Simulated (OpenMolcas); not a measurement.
# Multiconfigurational calculation, with input and output: Mn²⁺

Mn²⁺, among 4 point charges of −2.5 e at 2.04 Å, tetrahedron (Td), whose field is part of the energies. Computed at this level: state-averaged SS-CASPT2, IPEA shift 0.25, imaginary shift 0.1 hartree, closed shells 3s 3p correlated, active space 5 electrons in the shell 3d, basis ANO-RCC-VDZP, DKH2 scalar Hamiltonian, spin-orbit coupling by RASSI with atomic mean-field integrals (OpenMolcas).

**Summary**

- outcome: converged
- energy of the lowest spin-free term: −1162.12531 hartree
- energy of the lowest spin-orbit level: −1162.12539 hartree
- CASPT2 correlation energy: −0.3147 hartree
- largest spread among components of a term: 178.1 cm⁻¹
- lowest reference weight: 0.924
- hardware: 1 thread of Intel Xeon (Granite Rapids), 64 GiB of memory available, shared host
- wall time: 6.6 s

**Notes**

The components of ²T2, which symmetry makes degenerate, are split by 178 cm⁻¹ in CASPT2, and those of 2 more by over 50 cm⁻¹. This is an artefact; the levels of such states rest on averages and are uncertain by about as much. Caveats: point charges lack covalency, field too small at true ligand charges.

**The input**
```
&GATEWAY
Coord
1

Mn 0.0 0.0 0.0
Basis=ANO-RCC-VDZP
Group=NoSym
NoMove
AngMom=0.0 0.0 0.0
AMFI
XField
4 Angstrom 0
1.177795 1.177795 1.177795 -2.500000
1.177795 -1.177795 -1.177795 -2.500000
-1.177795 1.177795 -1.177795 -2.500000
-1.177795 -1.177795 1.177795 -2.500000
&SEWARD
&RASSCF
FileOrb=start.orb
Symmetry=1
Spin=6
nActEl=5 0 0
Inactive=9
Ras2=5
CIRoot=1 1 1
SDav=1
CIMx=300
Iter=120 100
PrWF=0.3
OrbListing=Nothing
MaxOrb=0
>>> COPY $Project.JobIph JOB001
&RASSCF
FileOrb=start.orb
Symmetry=1
Spin=4
nActEl=5 0 0
Inactive=9
Ras2=5
CIRoot=24 24 1
SDav=24
CIMx=300
Iter=120 100
PrWF=0.3
OrbListing=Nothing
MaxOrb=0
>>> COPY $Project.JobIph JOB002
&RASSCF
FileOrb=start.orb
Symmetry=1
Spin=2
nActEl=5 0 0
Inactive=9
Ras2=5
CIRoot=75 75 1
SDav=75
CIMx=300
Iter=120 100
PrWF=0.3
OrbListing=Nothing
MaxOrb=0
>>> COPY $Project.JobIph JOB003
&RASSI
NrOfJobIphs=3 1 24 75
1
1 2 3 4 5 6 7 8 9 10 11 12 13 14 15 16 17 18 19 20 21 22 23 24
1 2 3 4 5 6 7 8 9 10 11 12 13 14 15 16 17 18 19 20 21 22 23 24 25 26 27
28 29 30 31 32 33 34 35 36 37 38 39 40 41 42 43 44 45 46 47 48 49 50 51
52 53 54 55 56 57 58 59 60 61 62 63 64 65 66 67 68 69 70 71 72 73 74 75
IphNames
JOB001
JOB002
JOB003
EJob
SpinOrbit
DIPRint=1.0
SOCoupling=1000.0
Subsets=2
Property=9
'ANGMOM' 1 'ANGMOM' 2 'ANGMOM' 3 'MLTPL  1' 1 'MLTPL  1' 2 'MLTPL  1' 3
'AMFI' 1 'AMFI' 2 'AMFI' 3
SOProperty=3
'ANGMOM' 1 'ANGMOM' 2 'ANGMOM' 3
>>> COPY JOB001 $Project.JobIph
&CASPT2
Multistate=1 1
Frozen=5
IPEA=0.25
Imaginary=0.1
MaxIter=60
WThr=0.0 0.3 0.05
PrWF=0.5
NoMix
>>> COPY JOB002 $Project.JobIph
&CASPT2
Multistate=24 1 2 3 4 5 6 7 8 9 10 11 12 13 14 15 16 17 18 19 20 21 22
23 24
NoMult
Frozen=5
IPEA=0.25
Imaginary=0.1
MaxIter=60
WThr=0.0 0.3 0.05
PrWF=0.5
NoMix
>>> COPY JOB003 $Project.JobIph
&CASPT2
Multistate=75 1 2 3 4 5 6 7 8 9 10 11 12 13 14 15 16 17 18 19 20 21 22
23 24 25 26 27 28 29 30 31 32 33 34 35 36 37 38 39 40 41 42 43 44 45 46
47 48 49 50 51 52 53 54 55 56 57 58 59 60 61 62 63 64 65 66 67 68 69 70
71 72 73 74 75
NoMult
Frozen=5
IPEA=0.25
Imaginary=0.1
MaxIter=60
WThr=0.0 0.3 0.05
PrWF=0.5
NoMix
```

The file start.orb holds starting orbitals from an earlier step. A driver script formed the levels outside the program, from RASSI's spin-orbit matrix and the CASPT2 energies (for multi-state variants, the effective Hamiltonian), averaged over the components of each term or state. The log and the time are those of the CASPT2 step.

Launched with:
```bash
OMP_NUM_THREADS=1 MOLCAS_MEM=1689 MOLCAS_PROJECT=a pymolcas a.inp > a.log  # once for each step of the input, in one work folder
```

**Log (extracts)**
```
--- CASPT2 ---
Orbital specifications:
      -----------------------

      Symmetry species                           1
                                                 a
      Frozen orbitals                            5
      Inactive orbitals                          4
      Active orbitals                            5
      Secondary orbitals                        20
      Deleted orbitals                           0
      Number of basis functions                 34
Type of calculation                        SS-CASPT2
      Fock operator                              state-specific
      IPEA shift                                 0.25
      Real shift                                 0.00
      Imaginary shift                            0.10
      The input orbitals will be transformed to quasi-canonical
Reference energy:       -1161.8105864534
      E2 (Non-variational):      -0.3144674654
      Shift correction:          -0.0002562650
      E2 (Variational):          -0.3147237304
      Total energy:           -1162.1253101838
      Residual norm:              0.0000004236
      Reference weight:           0.93956
      Contributions to the CASPT2 correlation energy
      Active & Virtual Only:         -0.0724552670
      One Inactive Excited:          -0.1526403832
      Two Inactive Excited:          -0.0893718152
::    CASPT2 Root  1     Total energy:  -1162.12531018
--- CASPT2 ---
Orbital specifications:
      -----------------------

      Symmetry species                           1
                                                 a
      Frozen orbitals                            5
      Inactive orbitals                          4
      Active orbitals                            5
      Secondary orbitals                        20
      Deleted orbitals                           0
      Number of basis functions                 34
Type of calculation                        SS-CASPT2
      Fock operator                              state-specific
      IPEA shift                                 0.25
      Real shift                                 0.00
      Imaginary shift                            0.10
      The input orbitals will be transformed to quasi-canonical
Reference energy:       -1161.6703180393
      E2 (Non-variational):      -0.3280681571
      Shift correction:          -0.0004395427
      E2 (Variational):          -0.3285076998
      Total energy:           -1161.9988257391
      Residual norm:              0.0000006828
      Reference weight:           0.93433
      Contributions to the CASPT2 correlation energy
      Active & Virtual Only:         -0.0788924176
      One Inactive Excited:          -0.1592210979
      Two Inactive Excited:          -0.0899546416
Reference energy:       -1161.6703180393
      E2 (Non-variational):      -0.3286984240
      Shift correction:          -0.0004341911
      E2 (Variational):          -0.3291326151
      Total energy:           -1161.9994506544
      Residual norm:              0.0000006863
      Reference weight:           0.93386
      Contributions to the CASPT2 correlation energy
      Active & Virtual Only:         -0.0793731395
      One Inactive Excited:          -0.1592806795
      Two Inactive Excited:          -0.0900446050
::    CASPT2 Root  1     Total energy:  -1161.99882574
::    CASPT2 Root  2     Total energy:  -1161.99945065
::    CASPT2 Root  3     Total energy:  -1161.99944890
::    CASPT2 Root  4     Total energy:  -1161.99922454
::    CASPT2 Root  5     Total energy:  -1161.99934574
::    CASPT2 Root  6     Total energy:  -1161.99932847
::    CASPT2 Root  7     Total energy:  -1161.99763888
::    CASPT2 Root  8     Total energy:  -1161.99892529
::    CASPT2 Root  9     Total energy:  -1161.99902964
::    CASPT2 Root 10     Total energy:  -1161.98350685
::    CASPT2 Root 11     Total energy:  -1161.98346805
::    CASPT2 Root 12     Total energy:  -1161.98350791
::    CASPT2 Root 13     Total energy:  -1161.97374202
::    CASPT2 Root 14     Total energy:  -1161.97374131
::    CASPT2 Root 15     Total energy:  -1161.97368490
::    CASPT2 Root 16     Total energy:  -1161.97326338
::    CASPT2 Root 17     Total energy:  -1161.97322240
::    CASPT2 Root 18     Total energy:  -1161.91896573
::    CASPT2 Root 19     Total energy:  -1161.91894018
::    CASPT2 Root 20     Total energy:  -1161.91893223
::    CASPT2 Root 21     Total energy:  -1161.91823804
::    CASPT2 Root 22     Total energy:  -1161.91762650
::    CASPT2 Root 23     Total energy:  -1161.91776724
::    CASPT2 Root 24     Total energy:  -1161.91761689
--- CASPT2 ---
Orbital specifications:
      -----------------------

      Symmetry species                           1
                                                 a
      Frozen orbitals                            5
      Inactive orbitals                          4
      Active orbitals                            5
      Secondary orbitals                        20
      Deleted orbitals                           0
      Number of basis functions                 34
Type of calculation                        SS-CASPT2
      Fock operator                              state-specific
      IPEA shift                                 0.25
      Real shift                                 0.00
      Imaginary shift                            0.10
      The input orbitals will be transformed to quasi-canonical
Reference energy:       -1161.6106756519
      E2 (Non-variational):      -0.3296713515
      Shift correction:          -0.0004266583
      E2 (Variational):          -0.3300980098
      Total energy:           -1161.9407736618
      Residual norm:              0.0000001130
      Reference weight:           0.93436
      Contributions to the CASPT2 correlation energy
      Active & Virtual Only:         -0.0779665922
      One Inactive Excited:          -0.1673505644
      Two Inactive Excited:          -0.0843541950
Reference energy:       -1161.6106756519
      E2 (Non-variational):      -0.3298236185
      Shift correction:          -0.0004491221
      E2 (Variational):          -0.3302727406
      Total energy:           -1161.9409483925
      Residual norm:              0.0000000881
      Reference weight:           0.93417
      Contributions to the CASPT2 correlation energy
      Active & Virtual Only:         -0.0779779266
      One Inactive Excited:          -0.1674587709
      Two Inactive Excited:          -0.0843869210
::    CASPT2 Root  1     Total energy:  -1161.94077366
::    CASPT2 Root  2     Total energy:  -1161.94094839
::    CASPT2 Root  3     Total energy:  -1161.94080580
::    CASPT2 Root  4     Total energy:  -1161.94148343
::    CASPT2 Root  5     Total energy:  -1161.94102139
::    CASPT2 Root  6     Total energy:  -1161.94106498
::    CASPT2 Root  7     Total energy:  -1161.94080654
::    CASPT2 Root  8     Total energy:  -1161.94330199
::    CASPT2 Root  9     Total energy:  -1161.94311200
::    CASPT2 Root 10     Total energy:  -1161.94316872
::    CASPT2 Root 11     Total energy:  -1161.94109134
::    CASPT2 Root 12     Total energy:  -1161.94099872
::    CASPT2 Root 13     Total energy:  -1161.94033683
::    CASPT2 Root 14     Total energy:  -1161.93132594
::    CASPT2 Root 15     Total energy:  -1161.93069483
::    CASPT2 Root 16     Total energy:  -1161.93051458
::    CASPT2 Root 17     Total energy:  -1161.93047046
::    CASPT2 Root 18     Total energy:  -1161.93058878
::    CASPT2 Root 19     Total energy:  -1161.92434999
::    CASPT2 Root 20     Total energy:  -1161.92517182
::    CASPT2 Root 21     Total energy:  -1161.92515448
::    CASPT2 Root 22     Total energy:  -1161.92501235
::    CASPT2 Root 23     Total energy:  -1161.92088549
::    CASPT2 Root 24     Total energy:  -1161.92095383
::    CASPT2 Root 25     Total energy:  -1161.92095094
::    CASPT2 Root 26     Total energy:  -1161.90550388
::    CASPT2 Root 27     Total energy:  -1161.90552933
::    CASPT2 Root 28     Total energy:  -1161.90548468
::    CASPT2 Root 29     Total energy:  -1161.90484109
::    CASPT2 Root 30     Total energy:  -1161.90493583
```

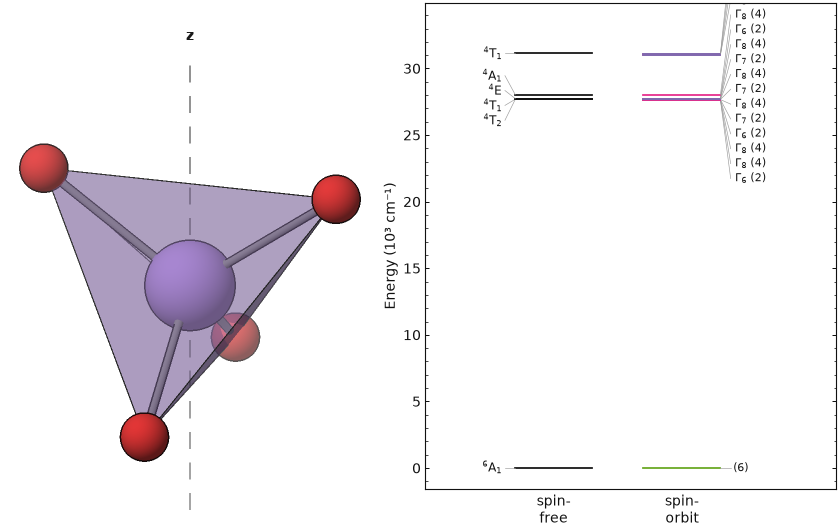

Figure 1. Mn²⁺ (3d⁵) among 4 point charges of −2.5 e at 2.04 Å, arranged as: tetrahedron (Td), with its levels. Labels give the representation in O, Td, D4 or D3 as the site allows (double group for half-integer spin) where it could be assigned and, in brackets, the degeneracy; spin-free states, where drawn, share the zero of the spin-orbit levels. The ground level is 6-fold degenerate, 100 % from states of spin multiplicity 6. The next level lies at 27,600 cm⁻¹ (Γ₆). The lowest spin-free state is ⁶A₁, from the free-ion S term.
